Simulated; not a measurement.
# Al2H2 (triplet): one geometry, many settings at distance Al1–H3 = 2.881 Å

Aim: run Al2H2 (triplet) at one geometry under a spread of methods and options, and see what each costs and gives.

Program: an electronic-structure code, Gaussian basis. Level of theory: the settings change from run to run. These are calculated values, not measurements.

15 further runs of the same task are left out: 9 that didn't finish, 6 set aside as unsound or not needed.

### Step 1. The system

The geometry derives from a PBE0/def2-TZVP stationary point (not a proven minimum). One bond is set to the value named and the two fragments are kept rigid.

4 atoms, charge 0, spin multiplicity 3.

Atoms are counted from 1 here; the program's logs count them from 0.

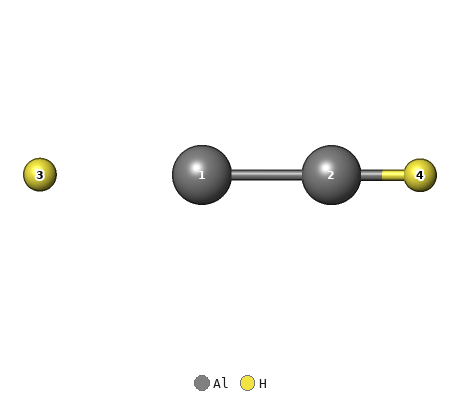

The geometry (aluminium grey, hydrogen yellow); atoms are numbered from 1 in the order of the file.

### Step 2. MRCISD+Q(6,6)/6-31G

Contents of in.yaml:

```yaml
crystal:
  periodic: [false, false, false]
  atoms:
    - {symbol: Al, position_ang: [0.000000, 0.000000, 0.823392]}
    - {symbol: Al, position_ang: [0.000000, 0.000000, -1.476620]}
    - {symbol: H, position_ang: [0.000000, 0.000000, 3.704392]}
    - {symbol: H, position_ang: [0.000000, 0.000000, -3.051163]}
basis:
  gaussian: {orbitals: 6-31G}
magnetization: {spin_polarized: false, initial_magnetization: 2}
correlation: {method: fic_mrcisd_q, electrons: valence, active_space: {window: {electrons: 6, orbitals: 6}}}
accuracy: high
scf: {lower_state_search: off}
```

On the command line:

```bash
$ dft run in.yaml --threads 1 --pin off --events-out ev --progress --plain --max-ram 2393MiB
```

The program printed:

```text
Functional definition: HF
  name "HF"
  cite "Fock, Z. Phys. 61, 126 (1930) doi:10.1007/BF01340294"
  parent pbe
  exchange = exact_x
  correlation = 0
these checks for a lower state are left out or cut short: stability, starts, cluster_reference, orbital_swaps, neighbouring_geometries, increment
622 factors; integrals over basis functions are off by at most 4.0e-9 eV
mean field evaluation 1: about -13188.5072 eV, gradient 1.0e1 eV
mean field evaluation 2: about -13188.5124 eV, gradient 1.0e1 eV
mean field evaluation 4: about -13190.5054 eV, gradient 2.8e0 eV
mean field evaluation 8: about -13191.0632 eV, gradient 3.4e-1 eV
mean field evaluation 16: about -13191.0653 eV, gradient 8.2e-9 eV
mean field -13191.06531445 eV, -484.7627090807 hartree, gradient 6.5e-8 eV, S^2 2.000000; 0 other end points of the search recorded, 0 dependent functions left out
reference -13191.06531445 eV, -484.7627090807 hartree; 15, 13 occupied and 15, 17 virtual orbitals, 622 factors
state -13192.16668492 eV, -484.8031836990 hartree
contracted CI cycle   1: correlation 0.00000000 eV, 0.0000000000 hartree, residual 6.73e0 eV
contracted CI cycle   2: correlation -1.48441880 eV, -0.0545513849 hartree, residual 1.55e0 eV
contracted CI cycle   3: correlation -1.58342446 eV, -0.0581897756 hartree, residual 4.98e-1 eV
contracted CI cycle   4: correlation -1.59236553 eV, -0.0585183540 hartree, residual 1.79e-1 eV
contracted CI cycle   5: correlation -1.59351441 eV, -0.0585605743 hartree, residual 8.07e-2 eV
contracted CI cycle   6: correlation -1.59374531 eV, -0.0585690598 hartree, residual 3.31e-2 eV
contracted CI cycle   7: correlation -1.59378460 eV, -0.0585705038 hartree, residual 1.45e-2 eV
contracted CI cycle   8: correlation -1.59379198 eV, -0.0585707748 hartree, residual 5.69e-3 eV
contracted CI cycle   9: correlation -1.59379313 eV, -0.0585708172 hartree, residual 2.15e-3 eV
contracted CI cycle  10: correlation -1.59379329 eV, -0.0585708230 hartree, residual 8.06e-4 eV
contracted CI cycle  11: correlation -1.59379331 eV, -0.0585708238 hartree, residual 3.17e-4 eV
contracted CI cycle  12: correlation -1.59379331 eV, -0.0585708239 hartree, residual 1.19e-4 eV
contracted CI cycle  13: correlation -1.59379331 eV, -0.0585708239 hartree, residual 4.27e-5 eV
contracted CI cycle  14: correlation -1.59379331 eV, -0.0585708239 hartree, residual 1.58e-5 eV
contracted CI cycle  15: correlation -1.59379331 eV, -0.0585708239 hartree, residual 6.17e-6 eV
state -13192.16668492 eV, -484.8031836990 hartree; corrected -13193.88184144 eV, -484.8662145385 hartree
Total energy: -13193.88184144 eV, -484.8662145385 hartree
Checks for a lower state left out: stability, starts, cluster_reference, orbital_swaps, neighbouring_geometries, increment
```

Wall time 1.4 s (1 thread of Arm Neoverse V2, shared host).

From the report: 200 determinants; active occupations 1.98, 1.53, 1.00, 0.99, 0.47, 0.02.

### Step 3. BCCD on UHF/def2-SVPD

Contents of in.yaml:

```yaml
crystal:
  periodic: [false, false, false]
  atoms:
    - {symbol: Al, position_ang: [0.000000, 0.000000, 0.823392]}
    - {symbol: Al, position_ang: [0.000000, 0.000000, -1.476620]}
    - {symbol: H, position_ang: [0.000000, 0.000000, 3.704392]}
    - {symbol: H, position_ang: [0.000000, 0.000000, -3.051163]}
basis:
  gaussian: {orbitals: def2-SVPD}
magnetization: {spin_polarized: true, initial_magnetization: 2}
correlation: {method: bccd, electrons: outside_noble_gas}
```

Same command.

The program printed:

```text
Functional definition: HF
  name "HF"
  cite "Fock, Z. Phys. 61, 126 (1930) doi:10.1007/BF01340294"
  parent pbe
  exchange = exact_x
  correlation = 0
582 factors; integrals over basis functions are off by at most 9.4e-4 eV
mean field evaluation 1: about -13185.7861 eV, gradient 9.4e0 eV
mean field evaluation 2: about -13185.7902 eV, gradient 9.4e0 eV
mean field evaluation 4: about -13187.8975 eV, gradient 2.7e0 eV
mean field evaluation 8: about -13188.3325 eV, gradient 6.1e-1 eV
mean field evaluation 16: about -13188.3559 eV, gradient 1.6e-6 eV
mean field evaluation 32: about -13188.6897 eV, gradient 2.6e0 eV
mean field evaluation 64: about -13188.3554 eV, gradient 9.0e-2 eV
mean field evaluation 96: about -13188.2450 eV, gradient 2.4e0 eV
mean field evaluation 128: about -13188.9406 eV, gradient 4.5e-1 eV
mean field evaluation 160: about -13185.7904 eV, gradient 9.4e0 eV
mean field evaluation 192: about -13182.4731 eV, gradient 1.6e1 eV
mean field evaluation 224: about -13188.3559 eV, gradient 3.4e-2 eV
mean field evaluation 256: about -13187.9083 eV, gradient 2.2e-2 eV
mean field evaluation 288: about -13187.0537 eV, gradient 2.0e-1 eV
mean field evaluation 320: about -13187.9081 eV, gradient 3.0e-2 eV
mean field evaluation 352: about -13186.7635 eV, gradient 1.3e-2 eV
mean field evaluation 384: about -13185.5856 eV, gradient 1.1e-3 eV
mean field evaluation 416: about -13185.8940 eV, gradient 1.4e-2 eV
mean field evaluation 448: about -13183.9531 eV, gradient 7.1e0 eV
mean field evaluation 480: about -13187.9083 eV, gradient 8.1e-4 eV
mean field evaluation 512: about -13187.5781 eV, gradient 2.6e-3 eV
mean field evaluation 544: about -13186.7448 eV, gradient 1.8e0 eV
mean field evaluation 576: about -13187.0814 eV, gradient 4.9e-1 eV
mean field evaluation 608: about -13187.0532 eV, gradient 2.0e-1 eV
mean field evaluation 640: about -13187.1706 eV, gradient 5.3e0 eV
mean field evaluation 672: about -13188.9539 eV, gradient 4.3e-4 eV
mean field evaluation 704: about -13185.1167 eV, gradient 4.3e0 eV
mean field evaluation 736: about -13185.0070 eV, gradient 1.5e-2 eV
mean field evaluation 768: about -13185.0533 eV, gradient 1.3e-1 eV
mean field evaluation 800: about -13185.0468 eV, gradient 5.2e0 eV
mean field evaluation 832: about -13184.7044 eV, gradient 3.9e-3 eV
mean field evaluation 864: about -13184.5642 eV, gradient 4.4e-1 eV
mean field evaluation 896: about -13184.3079 eV, gradient 5.6e-1 eV
mean field evaluation 928: about -13184.2403 eV, gradient 1.1e-2 eV
mean field evaluation 960: about -13188.3559 eV, gradient 1.6e-6 eV
mean field evaluation 992: about -13188.4093 eV, gradient 2.8e-1 eV
mean field evaluation 1024: about -13187.8378 eV, gradient 1.4e0 eV
mean field evaluation 1056: about -13187.0638 eV, gradient 2.2e-1 eV
mean field evaluation 1088: about -13186.7532 eV, gradient 4.0e0 eV
mean field evaluation 1120: about -13185.8940 eV, gradient 9.4e-4 eV
mean field -13188.95391868 eV, -484.6851167173 hartree, gradient 1.9e-6 eV, S^2 2.874500; 22 other end points of the search recorded, 0 dependent functions left out
determinant -13188.95391868 eV, -484.6851167173 hartree, with singles and doubles -13192.15579320 eV, -484.8027834359 hartree
determinant -13188.62864518 eV, -484.6731631368 hartree, with singles and doubles -13191.93921621 eV, -484.7948243783 hartree
determinant -13188.41268135 eV, -484.6652266124 hartree, with singles and doubles -13191.79980596 eV, -484.7897011458 hartree
determinant -13188.35594248 eV, -484.6631414976 hartree, with singles and doubles -13191.99616737 eV, -484.7969172947 hartree
determinant -13187.90833085 eV, -484.6466920733 hartree, with singles and doubles -13191.16031772 eV, -484.7662003867 hartree
determinant -13187.22939719 eV, -484.6217417217 hartree, with singles and doubles -13190.61864372 eV, -484.7462942342 hartree
determinant -13186.76352751 eV, -484.6046213265 hartree, with singles and doubles -13189.66814552 eV, -484.7113640698 hartree
determinant -13185.89401057 eV, -484.5726671686 hartree, with singles and doubles -13189.35013020 eV, -484.6996772221 hartree
determinant -13185.58564006 eV, -484.5613347614 hartree, with singles and doubles -13189.38904905 eV, -484.7011074635 hartree
determinant -13188.95391868 eV, -484.6851167173 hartree, with singles and doubles -13192.21688883 eV, -484.8050286587 hartree
determinant -13188.62864518 eV, -484.6731631368 hartree, with singles and doubles -13191.98798878 eV, -484.7966167370 hartree
determinant -13188.41268135 eV, -484.6652266124 hartree, with singles and doubles -13191.99394667 eV, -484.7968356853 hartree
determinant -13188.35594248 eV, -484.6631414976 hartree, with singles and doubles -13191.98268329 eV, -484.7964217639 hartree
10 core orbitals not correlated: weight in the atoms' cores, before any rotation towards them, 1.000 or more for the frozen orbitals, at most 0.000 for the correlated occupied ones
reference -13188.95391868 eV, -484.6851167173 hartree; 5, 3 occupied and 49, 51 virtual orbitals, 582 factors
second order -2.42035254 eV of doubles, -0.00000000 eV of singles
cycle   1  -3.28532295 eV  change   -2.2e-2 eV  update   2.9e-2
cycle   2  -3.26408742 eV  change    2.1e-2 eV  update   1.3e-2
cycle   3  -3.25199953 eV  change    1.2e-2 eV  update   6.8e-3
cycle   4  -3.25025057 eV  change    1.7e-3 eV  update   3.0e-3
cycle   5  -3.25074685 eV  change   -5.0e-4 eV  update   1.7e-3
cycle   6  -3.25134938 eV  change   -6.0e-4 eV  update   1.1e-3
cycle   7  -3.25187238 eV  change   -5.2e-4 eV  update   8.5e-4
cycle   8  -3.25270523 eV  change   -8.3e-4 eV  update   7.0e-4
cycle   9  -3.25360152 eV  change   -9.0e-4 eV  update   5.0e-4
cycle  10  -3.25393349 eV  change   -3.3e-4 eV  update   3.0e-4
cycle  11  -3.25399915 eV  change   -6.6e-5 eV  update   2.0e-4
cycle  12  -3.25407391 eV  change   -7.5e-5 eV  update   1.5e-4
cycle  13  -3.25420416 eV  change   -1.3e-4 eV  update   1.2e-4
cycle  14  -3.25430236 eV  change   -9.8e-5 eV  update   7.8e-5
cycle  15  -3.25434531 eV  change   -4.3e-5 eV  update   5.3e-5
cycle  16  -3.25436789 eV  change   -2.3e-5 eV  update   3.3e-5
cycle  17  -3.25437886 eV  change   -1.1e-5 eV  update   2.0e-5
cycle  18  -3.25438269 eV  change   -3.8e-6 eV  update   1.1e-5
cycle  19  -3.25438159 eV  change    1.1e-6 eV  update   6.5e-6
cycle  20  -3.25437818 eV  change    3.4e-6 eV  update   4.5e-6
cycle  21  -3.25437605 eV  change    2.1e-6 eV  update   3.5e-6
cycle  22  -3.25437424 eV  change    1.8e-6 eV  update   2.8e-6
cycle  23  -3.25437403 eV  change    2.1e-7 eV  update   1.7e-6
WARN: the results are in doubt because among natural orbitals full CI differs from the method by -0.091 eV
Total energy: -13192.20829270 eV, -484.8047127570 hartree
In doubt: among natural orbitals full CI differs from the method by -0.091 eV
```

It took 21 s on 1 thread of Arm Neoverse V2, shared host.

From the report: ⟨S²⟩ of the determinant 2.874 (pure triplet: 2.00); correlation -3.2544 eV; largest double amplitude 0.16. The determinant is far from a pure spin state, so its energy mixes those of several spin states (harmless only where they are near-degenerate, as at dissociation). The program marks this result as in doubt; its last lines say why.

### Step 4. MRCISD+Q(relaxed)(4,8)/6-31G

Edit in.yaml of step 3 so:

```diff
@@ -8,4 +8,5 @@
 basis:
-  gaussian: {orbitals: def2-SVPD}
-magnetization: {spin_polarized: true, initial_magnetization: 2}
-correlation: {method: bccd, electrons: outside_noble_gas}
+  gaussian: {orbitals: 6-31G}
+magnetization: {spin_polarized: false, initial_magnetization: 2}
+correlation: {method: fic_mrcisd_q_relaxed, electrons: outside_noble_gas, active_space: {window: {electrons: 4, orbitals: 8}, states: [{multiplicity: 3, weights: [1, 1]}], root: 1}}
+accuracy: high
```

Same command.

The program printed:

```text
Functional definition: HF
  name "HF"
  cite "Fock, Z. Phys. 61, 126 (1930) doi:10.1007/BF01340294"
  parent pbe
  exchange = exact_x
  correlation = 0
622 factors; integrals over basis functions are off by at most 4.0e-9 eV
mean field evaluation 1: about -13188.5072 eV, gradient 1.0e1 eV
mean field evaluation 2: about -13188.5124 eV, gradient 1.0e1 eV
mean field evaluation 4: about -13190.5054 eV, gradient 2.8e0 eV
mean field evaluation 8: about -13191.0632 eV, gradient 3.4e-1 eV
mean field evaluation 16: about -13191.0653 eV, gradient 8.2e-9 eV
mean field evaluation 32: about -13188.3915 eV, gradient 2.1e-3 eV
mean field evaluation 64: about -13191.0653 eV, gradient 1.3e-5 eV
mean field evaluation 96: about -13189.7894 eV, gradient 2.5e0 eV
mean field -13191.06531445 eV, -484.7627090807 hartree, gradient 6.5e-8 eV, S^2 2.000000; 7 other end points of the search recorded, 0 dependent functions left out
reference -13191.06531445 eV, -484.7627090807 hartree; 15, 13 occupied and 15, 17 virtual orbitals, 622 factors
state -13192.25369130 eV, -484.8063811244 hartree
state -13191.80785611 eV, -484.7899969835 hartree
contracted CI cycle   1: correlation -0.00000000 eV, -0.0000000000 hartree, residual 6.62e0 eV
contracted CI cycle   2: correlation -1.42464553 eV, -0.0523547575 hartree, residual 1.51e0 eV
contracted CI cycle   3: correlation -1.52243390 eV, -0.0559484140 hartree, residual 6.55e-1 eV
contracted CI cycle   4: correlation -1.53766251 eV, -0.0565080550 hartree, residual 3.37e-1 eV
contracted CI cycle   5: correlation -1.54186456 eV, -0.0566624774 hartree, residual 1.49e-1 eV
contracted CI cycle   6: correlation -1.54282300 eV, -0.0566976995 hartree, residual 6.79e-2 eV
contracted CI cycle   7: correlation -1.54298494 eV, -0.0567036505 hartree, residual 3.18e-2 eV
contracted CI cycle   8: correlation -1.54302494 eV, -0.0567051208 hartree, residual 1.52e-2 eV
contracted CI cycle   9: correlation -1.54303383 eV, -0.0567054473 hartree, residual 7.47e-3 eV
contracted CI cycle  10: correlation -1.54303568 eV, -0.0567055152 hartree, residual 3.13e-3 eV
contracted CI cycle  11: correlation -1.54303600 eV, -0.0567055270 hartree, residual 1.31e-3 eV
contracted CI cycle  12: correlation -1.54303605 eV, -0.0567055291 hartree, residual 5.66e-4 eV
contracted CI cycle  13: correlation -1.54303607 eV, -0.0567055295 hartree, residual 2.69e-4 eV
contracted CI cycle  14: correlation -1.54303607 eV, -0.0567055296 hartree, residual 1.18e-4 eV
contracted CI cycle  15: correlation -1.54303607 eV, -0.0567055296 hartree, residual 4.91e-5 eV
contracted CI cycle  16: correlation -1.54303607 eV, -0.0567055296 hartree, residual 1.94e-5 eV
contracted CI cycle  17: correlation -1.54303607 eV, -0.0567055297 hartree, residual 8.29e-6 eV
contracted CI cycle  18: correlation -1.54303607 eV, -0.0567055297 hartree, residual 4.02e-6 eV
contracted CI cycle  19: correlation -1.54303607 eV, -0.0567055297 hartree, residual 1.76e-6 eV
contracted CI cycle  20: correlation -1.54303607 eV, -0.0567055297 hartree, residual 7.54e-7 eV
state -13192.25369130 eV, -484.8063811244 hartree; corrected -13193.92144772 eV, -484.8676700425 hartree
contracted CI cycle   1: correlation 0.00000000 eV, 0.0000000000 hartree, residual 6.66e0 eV
contracted CI cycle   2: correlation -1.39546369 eV, -0.0512823448 hartree, residual 1.45e0 eV
contracted CI cycle   3: correlation -1.47453547 eV, -0.0541881792 hartree, residual 5.81e-1 eV
contracted CI cycle   4: correlation -1.48449530 eV, -0.0545541962 hartree, residual 2.84e-1 eV
contracted CI cycle   5: correlation -1.48706041 eV, -0.0546484622 hartree, residual 1.27e-1 eV
contracted CI cycle   6: correlation -1.48761782 eV, -0.0546689467 hartree, residual 6.35e-2 eV
contracted CI cycle   7: correlation -1.48774956 eV, -0.0546737881 hartree, residual 2.77e-2 eV
contracted CI cycle   8: correlation -1.48777596 eV, -0.0546747581 hartree, residual 1.31e-2 eV
contracted CI cycle   9: correlation -1.48778229 eV, -0.0546749909 hartree, residual 6.03e-3 eV
contracted CI cycle  10: correlation -1.48778375 eV, -0.0546750443 hartree, residual 2.84e-3 eV
contracted CI cycle  11: correlation -1.48778401 eV, -0.0546750540 hartree, residual 1.38e-3 eV
contracted CI cycle  12: correlation -1.48778408 eV, -0.0546750565 hartree, residual 5.97e-4 eV
contracted CI cycle  13: correlation -1.48778409 eV, -0.0546750570 hartree, residual 2.54e-4 eV
contracted CI cycle  14: correlation -1.48778410 eV, -0.0546750571 hartree, residual 1.18e-4 eV
contracted CI cycle  15: correlation -1.48778410 eV, -0.0546750571 hartree, residual 5.84e-5 eV
contracted CI cycle  16: correlation -1.48778410 eV, -0.0546750571 hartree, residual 2.93e-5 eV
contracted CI cycle  17: correlation -1.48778410 eV, -0.0546750571 hartree, residual 1.57e-5 eV
state -13191.80785611 eV, -484.7899969835 hartree; corrected -13193.39264278 eV, -484.8482368196 hartree
Total energy: -13193.39264278 eV, -484.8482368196 hartree
```

It took 5.5 s on 1 thread of Arm Neoverse V2, shared host.

From the report: 192 determinants; active occupations (of the averaged states) 1.64, 0.98, 0.79, 0.51, 0.04, 0.02, 0.02, 0.00.

(Continued in part 2 of 2.)
